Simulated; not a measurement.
The system is KFeS2, space group C2/c.

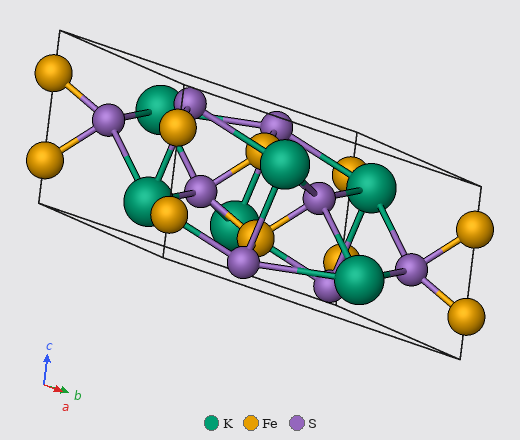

The structure (potassium teal, iron orange, sulfur purple). Bonds to atoms that aren't drawn are left out. Some periodic images of atoms are drawn too.

```
K Fe S
1.0
     3.54200   -5.65150    0.00000
     3.54200    5.65150    0.00000
    -2.12492    0.00000    4.95782
K Fe S
2 2 4
Direct
  0.64280 0.35720 0.25000
  0.35720 0.64280 0.75000
  0.00332 0.99668 0.25000
  0.99668 0.00332 0.75000
  0.08620 0.30580 0.10680
  0.69420 0.91380 0.39320
  0.91380 0.69420 0.89320
  0.30580 0.08620 0.60680
```

Level of theory: r²SCAN with U = 2.25 eV on Fe d; plane-wave spin-polarised DFT, collinear, default PAW files, self-consistent single point. Settings: cutoff 500 eV, 6×6×6 k-mesh, Fermi-Dirac occupations, smearing width 0.1 eV, r2SCAN, initial order antiferro +-, supercell matrix ([1, 0, 0], [0, 1, 0], [0, 0, 1]), start orbitals atoms, PAW set soft 2, starting moments 0 0 4 -4 0 0 0 0 μB. Functional: r²SCAN with U = 2.25 eV on Fe d. The cell is a database entry; whether it is the phase that this substance takes at low temperature was not checked, so the results belong to this structure alone.

Question: What does the calculation give for the site moment?

Opposed moments of equal size cancel, so the cell has no net moment. Symmetry leaves 3 kinds of site among the 8 atoms, and equivalent atoms carry values of equal size. Of the site moment by atom, the largest in size is 3.45 μB, on Fe3.

Site moment by atom:

```csv
atom,site moment (μB)
K1,0.00
K2,0.00
Fe3,3.45
Fe4,-3.45
S5,0.00
S6,0.00
S7,0.00
S8,0.00
```

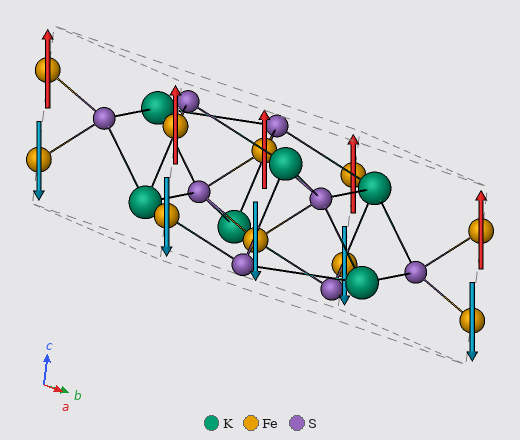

Site moment as arrows, the longest 3.45 μB. Up and down stand for the sign. Arrows give size and sign along the axis of quantisation, drawn up and down the page. The two directions have two colours.

Run time: 1.7 min on 4 threads of Arm Neoverse V2, shared host (SCF, r2SCAN+U, spin-polarised, KFeS2, 8 atoms, k-mesh 6×6×6, cutoff 500 eV).

[Logs and program files are shortened in this print: banners, set-up blocks, solver, clock and traceback lines can be left out without a mark of their own.]

[Logs are printed without paths, hosts, clocks, repeated set-up lines and the standing remarks that a program may print on its own settings, such as how far it seeks lower states.]

[Hosts, paths, dates, database ids (printed as entryN), source tags and the programs' standing remarks are cut or masked in the printed files.]

[Where a cell is said to come from a database of computed structures, the database is the Materials Project.]
